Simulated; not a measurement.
# Charge state 0 of V_O in CaO (Fm-3m)

One charge state (0) of a vacancy in CaO (Fm-3m), run in a cell of 64 host atoms with 1 O taken out.

Program: an electronic-structure code. Level of theory: plane-wave PAW DFT, r2SCAN; relaxation and single points of a defect supercell. Results are calculated unless marked as measured.

**1. The starting structure**

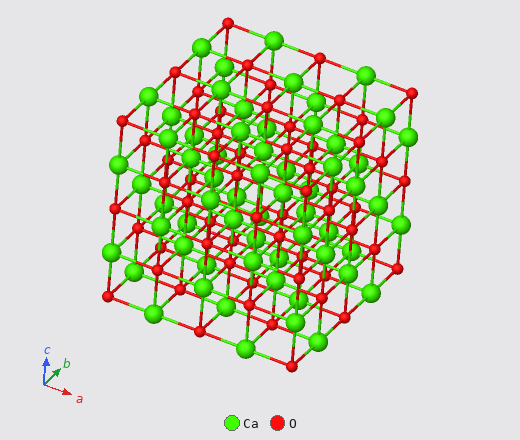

The starting structure, seen from a free direction (calcium green, oxygen red). Some periodic images of atoms are drawn too.

The cell holds 63 atoms: 32 Ca and 31 O. Its edges and angles: a = 9.591 Å, b = 9.591 Å, c = 9.591 Å, α = 90.0°, β = 90.0°, γ = 90.0°. It derives from CaO (space group Fm-3m). Nearest the centre at fractional (0.250, 0.500, 0.500): Ca28 at 2.40 Å, Ca56 at 2.40 Å, Ca25 at 2.40 Å, Ca12 at 2.40 Å, Ca19 at 2.40 Å, Ca27 at 2.40 Å, O30 at 3.39 Å, O61 at 3.39 Å.

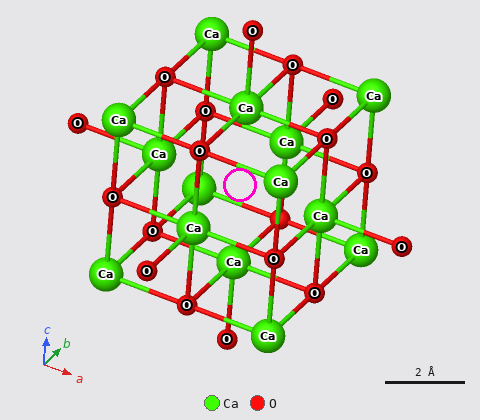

The atoms within 5 Å of the centre. A ring marks the centre wherever it is empty.

The host's dielectric constants go in as inputs: 3.85 for the electrons alone, 16.67 with the ions, computed on the host (DFPT, PBEsol, on the r2SCAN cell), and a cell off the functional's own equilibrium shifts the ionic part.

The cell's shortest repeat is 9.6 Å.

**2. Geometry, r2SCAN**

Each atom starts 0.05 Å or so off its site in a random direction: a symmetric start keeps its symmetry, and would miss off-centre moves and Jahn–Teller distortions. Forces are taken at one point at (¼, ¼, ¼).

The input, q0.relax/input.yaml:

```yaml
crystal:
  lattice:
    - [9.59076955, 0.0, 0.0]
    - [0.0, 9.59076955, 0.0]
    - [0.0, 0.0, 9.59076955]
  atoms:
    - { symbol: Ca, position: [0.0, 0.0, 0.0] }
    - { symbol: Ca, position: [0.0, 0.25, 0.25] }
    - { symbol: Ca, position: [0.25, 0.0, 0.25] }
    - { symbol: Ca, position: [0.25, 0.25, 0.0] }
    - { symbol: O, position: [0.0, 0.0, 0.25] }
    - { symbol: O, position: [0.0, 0.25, 0.0] }
    - { symbol: O, position: [0.25, 0.0, 0.0] }
    - { symbol: O, position: [0.25, 0.25, 0.25] }
    - { symbol: Ca, position: [0.0, 0.0, 0.5] }
    - { symbol: Ca, position: [0.0, 0.25, 0.75] }
    - { symbol: Ca, position: [0.25, 0.0, 0.75] }
    - { symbol: Ca, position: [0.25, 0.25, 0.5] }
    - { symbol: O, position: [0.0, 0.0, 0.75] }
    - { symbol: O, position: [0.0, 0.25, 0.5] }
    - { symbol: O, position: [0.25, 0.0, 0.5] }
    - { symbol: O, position: [0.25, 0.25, 0.75] }
    - { symbol: Ca, position: [0.0, 0.5, 0.0] }
    - { symbol: Ca, position: [0.0, 0.75, 0.25] }
    - { symbol: Ca, position: [0.25, 0.5, 0.25] }
    - { symbol: Ca, position: [0.25, 0.75, 0.0] }
    - { symbol: O, position: [0.0, 0.5, 0.25] }
    - { symbol: O, position: [0.0, 0.75, 0.0] }
    - { symbol: O, position: [0.25, 0.5, 0.0] }
    - { symbol: O, position: [0.25, 0.75, 0.25] }
    - { symbol: Ca, position: [0.0, 0.5, 0.5] }
    - { symbol: Ca, position: [0.0, 0.75, 0.75] }
    - { symbol: Ca, position: [0.25, 0.5, 0.75] }
    - { symbol: Ca, position: [0.25, 0.75, 0.5] }
    - { symbol: O, position: [0.0, 0.5, 0.75] }
    - { symbol: O, position: [0.0, 0.75, 0.5] }
    - { symbol: O, position: [0.25, 0.75, 0.75] }
    - { symbol: Ca, position: [0.5, 0.0, 0.0] }
    - { symbol: Ca, position: [0.5, 0.25, 0.25] }
    - { symbol: Ca, position: [0.75, 0.0, 0.25] }
    - { symbol: Ca, position: [0.75, 0.25, 0.0] }
    - { symbol: O, position: [0.5, 0.0, 0.25] }
    - { symbol: O, position: [0.5, 0.25, 0.0] }
    - { symbol: O, position: [0.75, 0.0, 0.0] }
    - { symbol: O, position: [0.75, 0.25, 0.25] }
    - { symbol: Ca, position: [0.5, 0.0, 0.5] }
    - { symbol: Ca, position: [0.5, 0.25, 0.75] }
    - { symbol: Ca, position: [0.75, 0.0, 0.75] }
    - { symbol: Ca, position: [0.75, 0.25, 0.5] }
    - { symbol: O, position: [0.5, 0.0, 0.75] }
    - { symbol: O, position: [0.5, 0.25, 0.5] }
    - { symbol: O, position: [0.75, 0.0, 0.5] }
    - { symbol: O, position: [0.75, 0.25, 0.75] }
    - { symbol: Ca, position: [0.5, 0.5, 0.0] }
    - { symbol: Ca, position: [0.5, 0.75, 0.25] }
    - { symbol: Ca, position: [0.75, 0.5, 0.25] }
    - { symbol: Ca, position: [0.75, 0.75, 0.0] }
    - { symbol: O, position: [0.5, 0.5, 0.25] }
    - { symbol: O, position: [0.5, 0.75, 0.0] }
    - { symbol: O, position: [0.75, 0.5, 0.0] }
    - { symbol: O, position: [0.75, 0.75, 0.25] }
    - { symbol: Ca, position: [0.5, 0.5, 0.5] }
    - { symbol: Ca, position: [0.5, 0.75, 0.75] }
    - { symbol: Ca, position: [0.75, 0.5, 0.75] }
    - { symbol: Ca, position: [0.75, 0.75, 0.5] }
    - { symbol: O, position: [0.5, 0.5, 0.75] }
    - { symbol: O, position: [0.5, 0.75, 0.5] }
    - { symbol: O, position: [0.75, 0.5, 0.5] }
    - { symbol: O, position: [0.75, 0.75, 0.75] }
  host:
    repeats: [2, 2, 2]
    atoms:
      - { symbol: Ca, position: [0.0, 0.0, 0.0] }
      - { symbol: Ca, position: [0.0, 0.5, 0.5] }
      # ... 6 more atoms of the perfect host
basis:
  ecutwfc: 500
  xc_grid: 2
hamiltonian:
  xc: r2scan
  pseudopotentials: { kind: paw, paw: { folder: soft_1 } }
kpoints:
  mp_grid: { grid: [1, 1, 1], shift: [0.25, 0.25, 0.25] }
scf:
  occupations: { method: fixed }
  max_iter: 100
output:
  forces: true
  charged_corrections:
    epsilon: 3.85
    static_epsilon: 16.67
    defect_position: [0.25, 0.5, 0.5]
relax:
  f_tol: 0.02
  max_steps: 80
  random_displacement: { amplitude: 0.05, seed: 3883 }
checkpoint:
  write: "../q0.relax.run"
  compress: false
  write_wavefunctions: true
  write_every: 100000
```

Launch:

```console
$ dft run input.yaml --threads 4 --pin off --max-ram 15073MiB --backend cpu --events-out ev --progress --plain --runs-dir out
```

Numbers of over 12 decimals in the logs are rounded to 6 here.

The program printed:

```text
[... repeated set-up lines and file paths are left out, and long positions are rounded to six places ...]
Engine: dft, aarch64-unknown-linux-gnu
Pseudopotentials: kind: paw
Pseudopotential: Ca, paw, valence charge 10, recommended cutoff 500 eV (meta_gga), soft_1/Ca.paw
Pseudopotential: O, paw, valence charge 6, recommended cutoff 500 eV (meta_gga), soft_1/O.paw
Functional definition: r2SCAN
  parameter k0 = 0.174
  parameter k1 = 0.065
  parameter a1 = 4.9479
  exchange = r2scan_x(k0 = k0, k1 = k1, a1 = a1)
  correlation = r2scan_c
Crystal: 63 atoms, lattice volume = 882.186 Å³
Basis set: ecut = 500 eV, 22335 PW (Γ), exchange–correlation on 144×144×144 points (8 copies of the dense FFT grid, shifted against one another)
Bands: 316, of which v1, the nominal top of the filled ones, is band 253 counted from 1 (252 counted from 0)
Symmetry: 1 space group operations
k-points: 1
Non-local potential: Ca, projectors of the file, l = 0: 3, l = 1: 2, l = 2: 2
Non-local potential: O, projectors of the file, l = 0: 2, l = 1: 2, l = 2: 1
PAW form: soft (Blöchl's): semilocal exchange-correlation on the pseudo side does not see the compensation charge
PAW frozen core: Ca, regenerated for the run's functional (the file was generated under x = pbe(κ = 0.804, μ = 0.219515), c = pbe(β = 0.066725))
PAW frozen core: O, regenerated for the run's functional (the file was generated under x = pbe(κ = 0.804, μ = 0.219515), c = pbe(β = 0.066725))
PAW one-centre angular grid: Ca, 302 points (default); XC on 160 Gauss nodes
PAW one-centre angular grid: O, 302 points (default); XC on 160 Gauss nodes
Initial density: superposition of atomic densities (chi_scale 0.1, normalization cell, long waves kept (reshape's long-wave potential 0.39 eV rms))
Initial wavefunctions: pseudopotential atomic-orbital guess
Functional: x = r2scan, c = r2scan; τ floored in thin density (d = 2e-4 eV/Å³)
SCF iter   1: F=—  HF=-76043.797275 eV  |F-HF|=—  |Δ(HF+E_count)|=         —  Δρ=9.07e-2  dr2=6.83e1  dr2_τ=1.45e0  ethr=3.10e-3  ⟨swp⟩=6.0  Hψ=993  notcnv=0  defer=57
preconditioner: auto → Resta (q_TF=auto, 2.487 Å⁻¹)  ε∞=3.1  [insulator: Δε(μ)=2.348 eV  Ē_g=17.968 eV  n_scr=250 (ndim 8)  ℏωp=26.3 eV  f_vac=0.000  ε∞_Penn≈3.1]
SCF iter   2: F=—  HF=-76036.502180 eV  |F-HF|=—  |Δ(HF+E_count)|=    7.30e0  Δρ=3.81e-2  dr2=1.41e1  dr2_τ=2.24e0  ethr=3.10e-3  ⟨swp⟩=3.0  Hψ=603  notcnv=0  defer=61
SCF iter   3: F=—  HF=-76035.794838 eV  |F-HF|=—  |Δ(HF+E_count)|=   7.07e-1  Δρ=1.80e-2  dr2=3.15e0  dr2_τ=1.88e-1  ethr=2.79e-3  ⟨swp⟩=2.0  Hψ=419  notcnv=0  defer=60
SCF iter   4: F=—  HF=-76036.952475 eV  |F-HF|=—  |Δ(HF+E_count)|=    1.16e0  Δρ=4.47e-3  dr2=1.44e-1  dr2_τ=1.30e-2  ethr=6.23e-4  ⟨swp⟩=3.0  Hψ=597  notcnv=0  defer=60
SCF iter   5: F=—  HF=-76037.003145 eV  |F-HF|=—  |Δ(HF+E_count)|=   5.07e-2  Δρ=1.65e-3  dr2=1.91e-2  dr2_τ=2.32e-3  ethr=2.85e-5  ⟨swp⟩=4.0  Hψ=394  notcnv=0  defer=61
SCF iter   6: F=—  HF=-76037.000931 eV  |F-HF|=—  |Δ(HF+E_count)|=   2.21e-3  Δρ=5.32e-4  dr2=1.76e-3  dr2_τ=2.78e-4  ethr=3.77e-6  ⟨swp⟩=2.0  Hψ=465  notcnv=0  defer=61
SCF iter   7: F=—  HF=-76037.002936 eV  |F-HF|=—  |Δ(HF+E_count)|=   2.00e-3  Δρ=1.15e-4  dr2=7.41e-5  dr2_τ=1.17e-5  ethr=3.47e-7  ⟨swp⟩=2.0  Hψ=386  notcnv=0  defer=61
SCF iter   8: F=-76037.003000 eV  HF=-76037.003003 eV  |F-HF|=3.09e-6  |Δ(HF+E_count)|=   6.71e-5  Δρ=3.25e-5  dr2=7.33e-6  dr2_τ=8.38e-7  ethr=1.98e-9  ⟨swp⟩=5.0  Hψ=988  notcnv=0
SCF 1 converged in 8 iterations: F = -76037.003000 eV  dr2 = 7.33e-6
  greatest PAW one-centre occupation: 0.995 electrons in one spin orbital (limit 2), on the Ca atom at site 26 (counted from 0), in its partial waves of l = 0
relax step   1: F+E_penalty+E_count = -76037.00300025 eV  Δ(F+E_penalty+E_count) = +0.000e0 eV  max|allowed force component| = 8.836e-1 eV/Å  Δτ_max = 0.0000 Å  (8 SCF iters, dr2 threshold 1.00e-5 eV, accepted)
[... the SCF cycles and remarks between the steps are left out from here to the last step ...]
relax step   2: F+E_penalty+E_count = -76037.09636200 eV  Δ(F+E_penalty+E_count) = -9.336e-2 eV  max|allowed force component| = 1.216e0 eV/Å  Δτ_max = 0.1967 Å  (6 SCF iters, dr2 threshold 4.88e-5 eV, accepted)
relax step   3: F+E_penalty+E_count = -76037.72382802 eV  Δ(F+E_penalty+E_count) = -6.275e-1 eV  max|allowed force component| = 4.841e-2 eV/Å  Δτ_max = 0.1077 Å  (6 SCF iters, dr2 threshold 9.25e-5 eV, accepted)
relax step   4: F+E_penalty+E_count = -76037.72383179 eV  Δ(F+E_penalty+E_count) = -3.772e-6 eV  max|allowed force component| = 4.941e-2 eV/Å  Δτ_max = 0.0000 Å  (4 SCF iters, accepted)
SCF iter   1: F=—  HF=-76037.721136 eV  |F-HF|=—  |Δ(HF+E_count)|=         —  Δρ=4.09e-4  dr2=1.04e-3  dr2_τ=1.98e-2  ethr=4.59e-6  ⟨swp⟩=5.0  Hψ=565  notcnv=0  defer=60
SCF iter   2: F=—  HF=-76037.724435 eV  |F-HF|=—  |Δ(HF+E_count)|=   3.30e-3  Δρ=1.90e-4  dr2=2.63e-4  dr2_τ=2.79e-5  ethr=2.05e-7  ⟨swp⟩=2.0  Hψ=594  notcnv=0  defer=60
SCF iter   3: F=—  HF=-76037.724397 eV  |F-HF|=—  |Δ(HF+E_count)|=   3.80e-5  Δρ=8.01e-5  dr2=3.95e-5  dr2_τ=7.83e-6  ethr=5.19e-8  ⟨swp⟩=2.0  Hψ=480  notcnv=0  defer=60
SCF iter   4: F=—  HF=-76037.725821 eV  |F-HF|=—  |Δ(HF+E_count)|=   1.42e-3  Δρ=2.77e-5  dr2=3.96e-6  dr2_τ=9.39e-7  ethr=7.81e-9  ⟨swp⟩=2.0  Hψ=384  notcnv=0  defer=57
SCF iter   5: F=—  HF=-76037.725824 eV  |F-HF|=—  |Δ(HF+E_count)|=   2.49e-6  Δρ=8.76e-6  dr2=4.99e-7  dr2_τ=9.79e-8  ethr=7.84e-10  ⟨swp⟩=2.0  Hψ=450  notcnv=0  defer=57
SCF iter   6: F=-76037.725824 eV  HF=-76037.725824 eV  |F-HF|=2.19e-8  |Δ(HF+E_count)|=   2.34e-7  Δρ=2.29e-6  dr2=2.38e-8  dr2_τ=3.84e-9  ethr=1.98e-11  ⟨swp⟩=4.0  Hψ=842  notcnv=0
SCF 5 converged in 6 iterations: F = -76037.725824 eV  dr2 = 2.38e-8
relax step   5: F+E_penalty+E_count = -76037.72582380 eV  Δ(F+E_penalty+E_count) = -1.992e-3 eV  max|allowed force component| = 3.897e-3 eV/Å  Δτ_max = 0.0057 Å  (6 SCF iters, accepted)
NSCF: frozen V_eff on 1 k-points
the band table was solved once a step of the walk had ended and its energy, with any forces and stress, was formed, with the checks that follow a solve (1402 applications of the Hamiltonian). They found nothing against the state; [...]
iter 1 solved again at ethr=4.69e-12 eV; its pass at ethr=3.10e-3 eV (dr2=2.37e-8 eV) is discarded
SCF iter   1: F=—  HF=-76037.725824 eV  |F-HF|=—  |Δ(HF+E_count)|=         —  Δρ=2.29e-6  dr2=2.38e-8  dr2_τ=3.84e-9  ethr=4.69e-12  ⟨swp⟩=1.0  Hψ=879  notcnv=0
SCF iter   2: F=-76037.725824 eV  HF=-76037.725824 eV  |F-HF|=8.61e-9  |Δ(HF+E_count)|=   1.61e-8  Δρ=1.33e-6  dr2=8.87e-9  dr2_τ=1.44e-9  ethr=4.69e-12  ⟨swp⟩=3.0  Hψ=574  notcnv=0
SCF 6 converged in 2 iterations: F = -76037.725824 eV  dr2 = 8.87e-9
NSCF: frozen V_eff on 1 k-points
the band table was solved once a step of the walk had ended and its energy, with any forces and stress, was formed, with the checks that follow a solve (939 applications of the Hamiltonian). They found nothing against the state; [...]
SCF converged after 2 iterations
Free energy (F): -76037.725824 eV
Harris-Foulkes:  -76037.725824 eV  (|F-HF|=8.61e-9)
Internal energy: -76037.725824 eV  (E = F + TS)
E sigma→0 (E₀):  -76037.725824 eV
Fermi energy:    10.595001 eV
--- Per-component energies (eV) ---
  E_band       = -3657.048465
  E_kinetic    = 13486.922428
  E_local      = -28672.700036  (includes V_loc(G=0)·N_el)
  E_nonlocal   = 4471.071600
  E_hartree    = 9570.923969
  E_xc         = -6333.055134
  E_vxc        = -9016.200643  (∫ρ·V_xc dr)
  E_paw        = -32981.675155  (= ΣΔE_a)
  E_vpaw       = -3621.107592  (= ΣTr[D̂ρ^β])
  E_aug_tail   = 0.008278  (compensation charges beyond the density's cutoff)
  E_vtau       = 553.109365  (kinetic-family band-sum trace: ∫τ·v_τ [+ j·A + Jᵃ·Aᵃ] dr)
  E_ewald      = -35571.170303
  E_core_change = -8.051472  (= ΣΔE_core)
  E_smearing   = -0.000000  (= −TS)
  E_closure    = 0.000000  (closes the sum)
  Σ components = -76037.725824   (vs F -76037.725824, Δ=0.00e0)
--- Forces (eV/Å), atoms counted from 1 ---
  atom   1  Ca     0.00153699     0.00169905    -0.00022883
  atom   2  Ca     0.00109135     0.00228469     0.00203519
  [... 9 atoms left out ...]
  atom  12  Ca     0.00148820     0.00105923     0.00054604
  [... 6 atoms left out ...]
  atom  19  Ca    -0.00202688     0.00381964     0.00094207
  [... 4 atoms left out ...]
  atom  24  O      0.00015978     0.00437679    -0.00242606
  atom  25  Ca    -0.00006881     0.00090391     0.00008984
  [... 1 atom left out ...]
  atom  27  Ca     0.00140726     0.00312574     0.00148987
  atom  28  Ca    -0.00003778     0.00108010     0.00093491
  atom  29  O     -0.00150913     0.00146239     0.00342353
  atom  30  O     -0.00258964     0.00476403     0.00062160
  atom  31  O      0.00036322     0.00447951     0.00235390
  [... 24 atoms left out ...]
  atom  56  Ca     0.00090894     0.00271166     0.00461461
  [... 7 atoms left out ...]
  max |Σ_I F_I| component: 1.31e-1 eV/Å
--- Band table (eV) ---
  k-point 0: bands = ["-31.6698", "-31.6363", "-31.6362", "-31.6342", [... 308 left out ...] "15.5255", "15.5256", "15.5649", "15.5667"]
--- Relaxed structure (5 steps of the walk, 5 accepted, 0 SCFs on fresh bases) ---
  F+E_penalty+E_count = -76037.72582380 eV   max|allowed force component| = 3.897e-3 eV/Å
  atoms:
    - { symbol: Ca, position: [-0.000355, -0.000352, -0.000106] }
    - { symbol: Ca, position: [0.000105, 0.249830, 0.250041] }
    [... 9 atoms left out ...]
    - { symbol: Ca, position: [0.249814, 0.244217, 0.499782] }
    [... 6 atoms left out ...]
    - { symbol: Ca, position: [0.249867, 0.499518, 0.244470] }
    [... 4 atoms left out ...]
    - { symbol: O, position: [0.249941, 0.750544, 0.248970] }
    - { symbol: Ca, position: [-0.005432, 0.499569, 0.499788] }
    [... 1 atom left out ...]
    - { symbol: Ca, position: [0.250027, 0.499739, 0.755209] }
    - { symbol: Ca, position: [0.250050, 0.754975, 0.499982] }
    - { symbol: O, position: [-0.000993, 0.499665, 0.750782] }
    - { symbol: O, position: [-0.000980, 0.750555, 0.499890] }
    - { symbol: O, position: [0.249997, 0.750607, 0.750860] }
    [... 24 atoms left out ...]
    - { symbol: Ca, position: [0.505291, 0.499747, 0.499922] }
    [... 7 atoms left out ...]
```

Run time: 1.8 min. Hardware: 4 threads of Arm Neoverse V2, shared host; peak memory 2.2 GiB.

The steps of the relaxation:

| step | energy less that of the first step (eV) | largest force component (eV/Å) |
| --- | --- | --- |
| 1 | 0.0000 | 0.8836 |
| 2 | -0.0934 | 1.2164 |
| 3 | -0.7208 | 0.0484 |
| 4 | -0.7208 | 0.0494 |
| 5 | -0.7228 | 0.0039 |

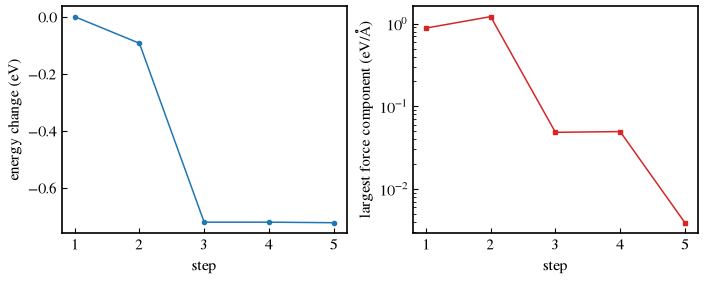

Energy and largest force along the relaxation.

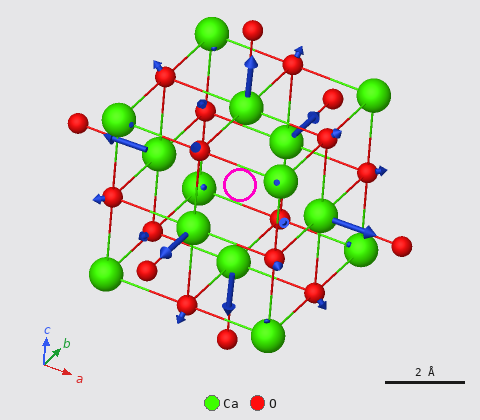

Displacements in the relaxation from the typed sites near the centre, exaggerated, the mean shift taken out; the longest in the cell stands for 0.05 Å. A ring marks the centre wherever it is empty.

The atoms that moved most (Å, from the sites as typed, ahead of the random displacement, the mean shift of all atoms taken out):

| atom | dx | dy | dz | length |
| --- | --- | --- | --- | --- |
| Ca12 | -0.001 | -0.052 | -0.001 | 0.052 |
| Ca19 | -0.001 | -0.001 | -0.052 | 0.052 |
| Ca25 | -0.051 | -0.001 | -0.001 | 0.052 |
| Ca56 | 0.051 | 0.001 | 0.000 | 0.051 |
| Ca27 | 0.001 | 0.001 | 0.051 | 0.051 |
| Ca28 | 0.001 | 0.051 | 0.001 | 0.051 |
| O8 | -0.001 | -0.010 | -0.009 | 0.013 |
| O31 | 0.001 | 0.009 | 0.009 | 0.013 |

The largest force component ends at 0.0039 eV/Å, within the tolerance of 0.02 eV/Å. The energy fell by 0.72 eV, counted from the randomly displaced start.

The atoms nearest to the centre after the run:

| atom | distance (Å) |
| --- | --- |
| Ca28 | 2.445 |
| Ca27 | 2.448 |
| Ca56 | 2.448 |
| Ca25 | 2.450 |
| Ca19 | 2.451 |
| Ca12 | 2.453 |
| O31 | 3.401 |
| O61 | 3.401 |
| O30 | 3.401 |
| O24 | 3.402 |
| O60 | 3.402 |
| O29 | 3.403 |
| O52 | 3.404 |
| O21 | 3.405 |
| O16 | 3.405 |
| O45 | 3.405 |

[end of part 1 of 2]

[Logs are printed without paths, hosts, clocks, repeated set-up lines and the standing remarks that a program may print on its own settings, such as how far it seeks lower states.]

[Hosts, paths, dates, database ids (printed as entryN), source tags and the programs' standing remarks are cut or masked in the printed files.]

[A defect's name tells the site on which it was built; relaxed atoms can leave that site.]

[For some hosts the program warned that the k-mesh of the response run may be too coarse for force constants and the static dielectric constant; such warnings are not shown here.]
